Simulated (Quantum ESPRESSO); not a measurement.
# BaTe: zone-centre modes as displacements

BaTe in the cubic space group Pm3̄m. Drawn is one of the zone-centre modes. The arrows give direction and relative size of each atom's displacement. Modes computed with LDA in Quantum ESPRESSO (a plane-wave cutoff of 544 eV and 6 × 6 × 6 k-points), at the computed lattice constants.

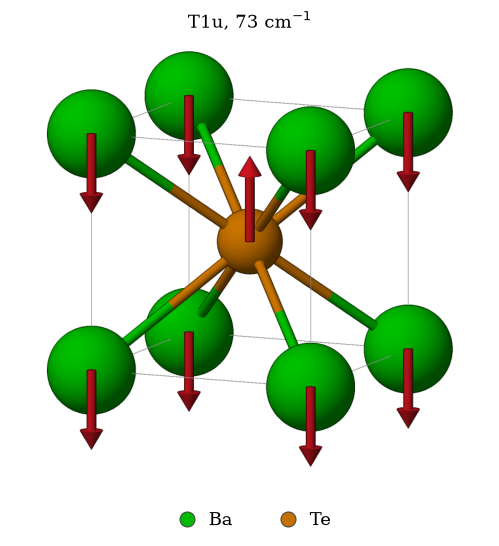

The T1u mode at 73 cm⁻¹ is threefold, so the motion can also point elsewhere; in it the Te and Ba atoms move against each other, Te 1.1 times as far as Ba, the inverse of their mass ratio. The electric field that a polar vibration sets up near the zone centre splits off a longitudinal mode at a higher frequency, which isn't drawn here.

This is not the usual form of BaTe, which has the space group Fm3̄m.

Wall times in the study that this comes from, which may hold more runs than are used here (LDA, BaTe, 2 atoms, k-mesh 6×6×6, cutoff 40 Ry), on shared hosts:

| program | run | q-mesh | hardware | wall time |
| --- | --- | --- | --- | --- |
| Quantum ESPRESSO's pw.x | SCF | – | 4 MPI ranks of Arm Neoverse V2 | 4.9 s |
| Quantum ESPRESSO's ph.x | phonons by linear response | 2×2×2 | 4 MPI ranks of Arm Neoverse V2 | 2.8 min |
| Quantum ESPRESSO's dynmat.x | zone-centre modes, IR and Raman | – | 1 thread of Arm Neoverse V2 | 0.47 s |

Each time is that of one step. Some steps read the files of earlier runs, which need not all be listed here.

[This study's Quantum ESPRESSO runs used version 7.5.]
